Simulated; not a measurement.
## Run report: CH$_{3}$AlOS, molecular dynamics (part 1 of 2)

- system: CH$_{3}$AlOS, SMILES [AlH2][O]C=S
- method: RKS revPBE-d3bjatm/def2-SVP

The geometry comes from this level: PBE0-D4/def2-TZVP. Figures and captions count atoms from 1; the log counts them from 0 in places.

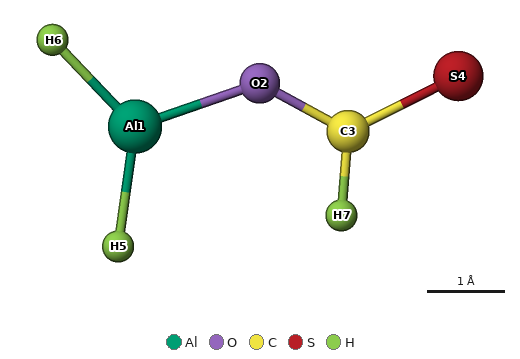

**Figure 1.** The starting structure (ball-and-stick view, seen at a tilt; atoms are numbered from 1 in the order of the input). Sticks mark near contacts.

**The input**
```yaml
crystal:
  periodic: [false, false, false]
  atoms:
    - {symbol: Al, position_ang: [-0.860779, 1.005277, 0.528724]}
    - {symbol: O, position_ang: [0.513727, -0.030710, 0.408244]}
    - {symbol: C, position_ang: [0.862273, -0.954882, -0.466531]}
    - {symbol: S, position_ang: [2.214596, -1.829728, -0.401029]}
    - {symbol: H, position_ang: [-1.953414, 0.869336, -0.600464]}
    - {symbol: H, position_ang: [-0.855593, 1.970628, 1.765574]}
    - {symbol: H, position_ang: [0.140491, -1.098022, -1.280218]}
basis:
  gaussian: {orbitals: def2-SVP}
hamiltonian: {xc: {name: revPBE}, dispersion: d3bjatm}
md: {timestep: 1 fs, n_steps: 30, ensemble: nvt_nose_hoover, temperature: 1000, initial_velocities: maxwell_boltzmann, seed: 685}
```

Command:
```bash
dft run in.yaml --threads 2 --pin off --events-out ev --progress --plain --max-ram 4352MiB
```

**Log**
```
Functional definition: revPBE
  name "revPBE"
  cite "Zhang & Yang, Phys. Rev. Lett. 80, 890 (1998) doi:10.1103/PhysRevLett.80.890"
  cite "Perdew, Burke & Ernzerhof, Phys. Rev. Lett. 77, 3865 (1996) doi:10.1103/PhysRevLett.77.3865"
  parameter kappa = 1.245
  parameter beta = 0.06672455060314922
  exchange = pbe_x(kappa = kappa, mu = beta*pi^2/3)
  correlation = pbe_c(beta = beta)
873 factors; their error is unknown
mean field evaluation 1: about -20546.8522 eV, gradient 5.4e1 eV
mean field evaluation 2: about -20506.0897 eV, gradient 1.4e2 eV
mean field evaluation 4: about -20552.9397 eV, gradient 1.2e1 eV
mean field evaluation 8: about -20553.2721 eV, gradient 1.6e-1 eV
mean field evaluation 16: about -20553.2231 eV, gradient 2.4e-5 eV
mean field -20553.22313594 eV, -755.3170187708 hartree, gradient 2.4e-5 eV, S^2 0.000000; 0 other end points of the search recorded, 0 dependent functions left out
the calculation of the forces begins
reference -20553.22318050 eV, -755.3170204084 hartree; 23, 23 occupied and 56, 56 virtual orbitals, 873 factors
md step     0: t =     0.00 fs  T =  1000.0 K  F+E_penalty+E_count = -20553.54892371 eV  E_kin = 0.646300 eV  conserved = -20552.90262372 eV  (27 SCF iters)
these checks for a lower state are left out or cut short: starts, cluster_reference, orbital_swaps, neighbouring_geometries, increment
873 factors; their error is unknown
mean field -20553.22169980 eV, -755.3169659937 hartree, gradient 1.7e-5 eV, S^2 0.000000; 0 other end points of the search recorded, 0 dependent functions left out
the calculation of the forces begins
reference -20553.22174436 eV, -755.3169676313 hartree; 23, 23 occupied and 56, 56 virtual orbitals, 873 factors
md step     1: t =     1.00 fs  T =   997.6 K  F+E_penalty+E_count = -20553.54751711 eV  E_kin = 0.644780 eV  conserved = -20552.90273763 eV  (30 SCF iters, 3 dispersion substeps)
[... from here on the SCF iterations and repeated set-up lines of each step are left out, up to the last step ...]
md step     2: t =     2.00 fs  T =   968.3 K  F+E_penalty+E_count = -20553.52765412 eV  E_kin = 0.625831 eV  conserved = -20552.90182417 eV  (30 SCF iters, 3 dispersion substeps)
md step     3: t =     3.00 fs  T =   930.4 K  F+E_penalty+E_count = -20553.50219056 eV  E_kin = 0.601301 eV  conserved = -20552.90089460 eV  (30 SCF iters, 3 dispersion substeps)
md step     4: t =     4.00 fs  T =   904.4 K  F+E_penalty+E_count = -20553.48513579 eV  E_kin = 0.584508 eV  conserved = -20552.90064621 eV  (30 SCF iters, 3 dispersion substeps)
md step     5: t =     5.00 fs  T =   896.3 K  F+E_penalty+E_count = -20553.48042586 eV  E_kin = 0.579281 eV  conserved = -20552.90118672 eV  (30 SCF iters, 3 dispersion substeps)
md step     6: t =     6.00 fs  T =   894.0 K  F+E_penalty+E_count = -20553.47986381 eV  E_kin = 0.577807 eV  conserved = -20552.90213322 eV  (29 SCF iters, 3 dispersion substeps)
md step     7: t =     7.00 fs  T =   877.3 K  F+E_penalty+E_count = -20553.46947662 eV  E_kin = 0.566970 eV  conserved = -20552.90263060 eV  (29 SCF iters, 3 dispersion substeps)
md step     8: t =     8.00 fs  T =   837.5 K  F+E_penalty+E_count = -20553.44292681 eV  E_kin = 0.541251 eV  conserved = -20552.90185857 eV  (29 SCF iters, 3 dispersion substeps)
md step     9: t =     9.00 fs  T =   792.8 K  F+E_penalty+E_count = -20553.41259042 eV  E_kin = 0.512407 eV  conserved = -20552.90044013 eV  (29 SCF iters, 3 dispersion substeps)
md step    10: t =    10.00 fs  T =   772.3 K  F+E_penalty+E_count = -20553.39906215 eV  E_kin = 0.499123 eV  conserved = -20552.90028800 eV  (30 SCF iters, 3 dispersion substeps)
md step    11: t =    11.00 fs  T =   779.3 K  F+E_penalty+E_count = -20553.40467574 eV  E_kin = 0.503640 eV  conserved = -20552.90149724 eV  (30 SCF iters, 3 dispersion substeps)
md step    12: t =    12.00 fs  T =   790.0 K  F+E_penalty+E_count = -20553.41217926 eV  E_kin = 0.510546 eV  conserved = -20552.90223231 eV  (30 SCF iters, 3 dispersion substeps)
md step    13: t =    13.00 fs  T =   787.4 K  F+E_penalty+E_count = -20553.40997192 eV  E_kin = 0.508893 eV  conserved = -20552.90183809 eV  (30 SCF iters, 3 dispersion substeps)
md step    14: t =    14.00 fs  T =   777.9 K  F+E_penalty+E_count = -20553.40292617 eV  E_kin = 0.502766 eV  conserved = -20552.90109887 eV  (29 SCF iters, 3 dispersion substeps)
md step    15: t =    15.00 fs  T =   777.2 K  F+E_penalty+E_count = -20553.40192775 eV  E_kin = 0.502279 eV  conserved = -20552.90078963 eV  (30 SCF iters, 3 dispersion substeps)
md step    16: t =    16.00 fs  T =   792.1 K  F+E_penalty+E_count = -20553.41172647 eV  E_kin = 0.511937 eV  conserved = -20552.90115597 eV  (30 SCF iters, 3 dispersion substeps)
md step    17: t =    17.00 fs  T =   814.3 K  F+E_penalty+E_count = -20553.42661756 eV  E_kin = 0.526264 eV  conserved = -20552.90197422 eV  (30 SCF iters, 3 dispersion substeps)
md step    18: t =    18.00 fs  T =   825.5 K  F+E_penalty+E_count = -20553.43416537 eV  E_kin = 0.533514 eV  conserved = -20552.90255065 eV  (29 SCF iters, 3 dispersion substeps)
md step    19: t =    19.00 fs  T =   814.6 K  F+E_penalty+E_count = -20553.42630404 eV  E_kin = 0.526461 eV  conserved = -20552.90204026 eV  (30 SCF iters, 3 dispersion substeps)
md step    20: t =    20.00 fs  T =   793.7 K  F+E_penalty+E_count = -20553.41120260 eV  E_kin = 0.512975 eV  conserved = -20552.90073763 eV  (30 SCF iters, 3 dispersion substeps)
md step    21: t =    21.00 fs  T =   788.8 K  F+E_penalty+E_count = -20553.40745876 eV  E_kin = 0.509814 eV  conserved = -20552.90048417 eV  (29 SCF iters, 3 dispersion substeps)
md step    22: t =    22.00 fs  T =   804.3 K  F+E_penalty+E_count = -20553.41843735 eV  E_kin = 0.519824 eV  conserved = -20552.90180627 eV  (29 SCF iters, 3 dispersion substeps)
md step    23: t =    23.00 fs  T =   814.0 K  F+E_penalty+E_count = -20553.42538055 eV  E_kin = 0.526096 eV  conserved = -20552.90285781 eV  (29 SCF iters, 3 dispersion substeps)
md step    24: t =    24.00 fs  T =   795.2 K  F+E_penalty+E_count = -20553.41249419 eV  E_kin = 0.513916 eV  conserved = -20552.90254983 eV  (29 SCF iters, 3 dispersion substeps)
md step    25: t =    25.00 fs  T =   752.6 K  F+E_penalty+E_count = -20553.38357906 eV  E_kin = 0.486424 eV  conserved = -20552.90153227 eV  (29 SCF iters, 3 dispersion substeps)
md step    26: t =    26.00 fs  T =   708.5 K  F+E_penalty+E_count = -20553.35385891 eV  E_kin = 0.457889 eV  conserved = -20552.90075368 eV  (29 SCF iters, 3 dispersion substeps)
md step    27: t =    27.00 fs  T =   680.8 K  F+E_penalty+E_count = -20553.33546968 eV  E_kin = 0.439978 eV  conserved = -20552.90068914 eV  (30 SCF iters, 3 dispersion substeps)
md step    28: t =    28.00 fs  T =   671.3 K  F+E_penalty+E_count = -20553.32954629 eV  E_kin = 0.433867 eV  conserved = -20552.90130841 eV  (30 SCF iters, 3 dispersion substeps)
md step    29: t =    29.00 fs  T =   666.7 K  F+E_penalty+E_count = -20553.32683260 eV  E_kin = 0.430879 eV  conserved = -20552.90204043 eV  (29 SCF iters, 3 dispersion substeps)
these checks for a lower state are left out or cut short: starts, cluster_reference, orbital_swaps, neighbouring_geometries, increment
873 factors; their error is unknown
mean field -20553.01372846 eV, -755.3093231879 hartree, gradient 2.3e-5 eV, S^2 0.000000; 0 other end points of the search recorded, 0 dependent functions left out
the calculation of the forces begins
reference -20553.01377462 eV, -755.3093248841 hartree; 23, 23 occupied and 56, 56 virtual orbitals, 873 factors
873 factors; their error is unknown
mean field evaluation 256: about -20553.0657 eV, gradient 7.0e-2 eV
mean field -20553.01372846 eV, -755.3093231879 hartree, gradient 2.3e-5 eV, S^2 0.000000; 1 other end points of the search recorded, 0 dependent functions left out
the calculation of the forces begins
reference -20553.01377462 eV, -755.3093248841 hartree; 23, 23 occupied and 56, 56 virtual orbitals, 873 factors
md step    30: t =    30.00 fs  T =   652.4 K  F+E_penalty+E_count = -20553.31702862 eV  E_kin = 0.421654 eV  conserved = -20552.90194156 eV  (27 SCF iters, 3 dispersion substeps)
```

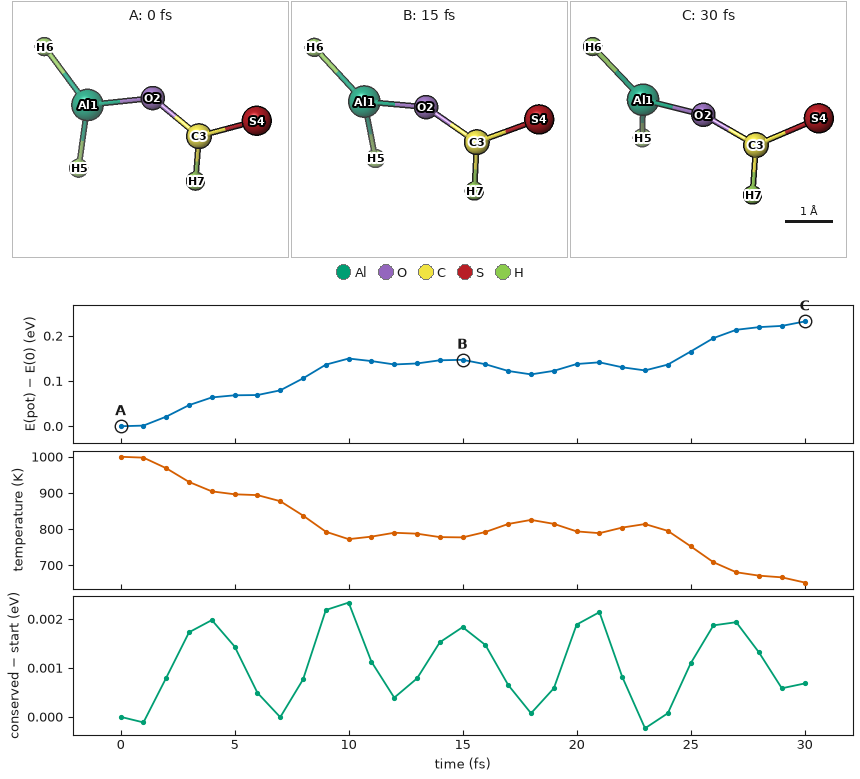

**Figure 2.** Frames of the molecular dynamics (ball-and-stick, seen at a tilt) above the curves, on which the letters mark them. The trajectory kept here has 31 frames over 30 fs. The temperature starts at 1000 K, ranges from 652 to 1000 K and averages 759 K over the second half. The potential energy ends 0.232 eV above its first value. The conserved quantity stays within 0.0026 eV. After an unweighted best fit of the last frame on the first, the root-mean-square displacement is 0.45 Å, and H7 has moved furthest (0.73 Å).

```
Total energy: -20553.31707477 eV, -755.3204709592 hartree
Atom 0 at    -0.848199     1.217953     0.526202 Å, force     0.856776    -1.229256    -0.184250 eV/Å
Atom 1 at     0.266532    -0.322310     0.442551 Å, force    -0.694784     1.686419    -0.073227 eV/Å
Atom 2 at     0.797642    -1.242708    -0.378443 Å, force    -0.380310     0.090532     0.445961 eV/Å
Atom 3 at     2.348053    -1.762769    -0.459002 Å, force     0.105158     0.303430     0.167709 eV/Å
Atom 4 at    -1.703774     1.755406    -0.769231 Å, force     0.412518    -0.361588     0.368799 eV/Å
Atom 5 at    -0.888913     1.971476     1.960948 Å, force     0.108440    -0.357696    -0.331087 eV/Å
Atom 6 at     0.036378    -1.749462    -0.989598 Å, force    -0.407799    -0.131841    -0.393905 eV/Å
Dipole moment:    -0.664456     0.421787     0.009144 e Å
```

**Trajectory as extended XYZ (Å, eV, eV/Å), 31 frames, from step=0 to step=30**
```
7
Properties=species:S:1:pos:R:3:forces:R:3 step=0 time_fs=0.0 energy=-20553.54892 temperature=1000.0
Al   -0.8608    1.0053    0.5287   -0.6393   0.5072   0.0881
O     0.5137   -0.0307    0.4082    0.3927   0.1927   0.5896
C     0.8623   -0.9549   -0.4665   -0.0115  -0.1675  -0.2245
S     2.2146   -1.8297   -0.4010    0.9010  -0.5898   0.0351
H    -1.9534    0.8693   -0.6005   -0.1710  -0.0049  -0.1557
H    -0.8556    1.9706    1.7656    0.0046   0.1397   0.1824
H     0.1405   -1.0980   -1.2802   -0.4764  -0.0774  -0.5149
7
Properties=species:S:1:pos:R:3:forces:R:3 step=1 time_fs=1.0 energy=-20553.54752 temperature=997.6
Al   -0.8584    1.0121    0.5313   -0.6444   0.4725  -0.0026
O     0.4990   -0.0377    0.4058    0.5289   0.1458   0.7197
C     0.8554   -0.9625   -0.4592   -0.2263  -0.4119  -0.8558
S     2.2222   -1.8291   -0.4035    0.6253  -0.4076   0.0576
H    -1.9155    0.8718   -0.6189   -0.2850   0.0151  -0.2280
H    -0.8662    1.9774    1.7566    0.0146   0.2082   0.2921
H     0.1213   -1.1096   -1.2919   -0.0132  -0.0222   0.0169
7
Properties=species:S:1:pos:R:3:forces:R:3 step=2 time_fs=2.0 energy=-20553.52765 temperature=968.3
Al   -0.8562    1.0191    0.5339   -0.6736   0.4544  -0.0949
O     0.4847   -0.0445    0.4038    0.6567   0.0782   0.8184
C     0.8484   -0.9704   -0.4526   -0.3647  -0.6177  -1.3753
S     2.2300   -1.8286   -0.4060    0.3388  -0.2273   0.0784
H    -1.8803    0.8743   -0.6396   -0.3571   0.0413  -0.2611
H    -0.8766    1.9861    1.7504    0.0217   0.2479   0.3633
H     0.1021   -1.1214   -1.3034    0.3782   0.0232   0.4711
7
Properties=species:S:1:pos:R:3:forces:R:3 step=3 time_fs=3.0 energy=-20553.50219 temperature=930.4
Al   -0.8542    1.0263    0.5364   -0.7284   0.4583  -0.1866
O     0.4707   -0.0514    0.4024    0.7741  -0.0076   0.8851
C     0.8411   -0.9789   -0.4471   -0.3632  -0.7603  -1.6906
S     2.2379   -1.8281   -0.4084    0.0515  -0.0548   0.0974
H    -1.8486    0.8773   -0.6628   -0.3822   0.0745  -0.2439
H    -0.8869    1.9972    1.7476    0.0267   0.2490   0.3839
H     0.0864   -1.1330   -1.3103    0.6215   0.0408   0.7549
7
Properties=species:S:1:pos:R:3:forces:R:3 step=4 time_fs=4.0 energy=-20553.48514 temperature=904.4
Al   -0.8525    1.0336    0.5389   -0.8017   0.4837  -0.2756
O     0.4572   -0.0582    0.4014    0.8790  -0.1075   0.9208
C     0.8335   -0.9879   -0.4429   -0.2152  -0.8288  -1.7777
S     2.2458   -1.8277   -0.4108   -0.2270   0.1049   0.1143
H    -1.8205    0.8810   -0.6883   -0.3646   0.1140  -0.1755
H    -0.8969    2.0107    1.7486    0.0312   0.2091   0.3512
H     0.0767   -1.1442   -1.3101    0.6984   0.0246   0.8426
7
Properties=species:S:1:pos:R:3:forces:R:3 step=5 time_fs=5.0 energy=-20553.48043 temperature=896.3
Al   -0.8511    1.0411    0.5413   -0.8801   0.5234  -0.3597
O     0.4442   -0.0651    0.4010    0.9688  -0.2170   0.9264
C     0.8258   -0.9976   -0.4401    0.0726  -0.8187  -1.6337
S     2.2536   -1.8272   -0.4132   -0.4888   0.2478   0.1284
H    -1.7958    0.8857   -0.7155   -0.3160   0.1576  -0.0656
H    -0.9066    2.0262    1.7529    0.0364   0.1341   0.2733
H     0.0737   -1.1551   -1.3018    0.6071  -0.0271   0.7309
7
Properties=species:S:1:pos:R:3:forces:R:3 step=6 time_fs=6.0 energy=-20553.47986 temperature=894.0
Al   -0.8500    1.0488    0.5436   -0.9479   0.5657  -0.4376
O     0.4318   -0.0721    0.4012    1.0409  -0.3322   0.9018
C     0.8181   -1.0080   -0.4387    0.4940  -0.7294  -1.2619
S     2.2613   -1.8266   -0.4155   -0.7284   0.3717   0.1388
H    -1.7743    0.8920   -0.7433   -0.2515   0.2021   0.0689
H    -0.9159    2.0430    1.7598    0.0432   0.0360   0.1657
H     0.0765   -1.1663   -1.2864    0.3496  -0.1140   0.4243
7
Properties=species:S:1:pos:R:3:forces:R:3 step=7 time_fs=7.0 energy=-20553.46948 temperature=877.3
Al   -0.8493    1.0567    0.5457   -0.9916   0.5975  -0.5092
O     0.4200   -0.0793    0.4019    1.0933  -0.4495   0.8465
C     0.8108   -1.0190   -0.4383    1.0210  -0.5680  -0.6975
S     2.2687   -1.8260   -0.4178   -0.9415   0.4757   0.1452
H    -1.7551    0.9002   -0.7704   -0.1853   0.2442   0.2087
H    -0.9248    2.0602    1.7683    0.0517  -0.0704   0.0472
H     0.0826   -1.1786   -1.2671   -0.0476  -0.2295  -0.0409
```

Run time: the run behind this (7 atoms in its input) needed 13 s of wall time on 2 threads of AMD EPYC 9R45. The host was shared, so the time is rough. The program was a development build.
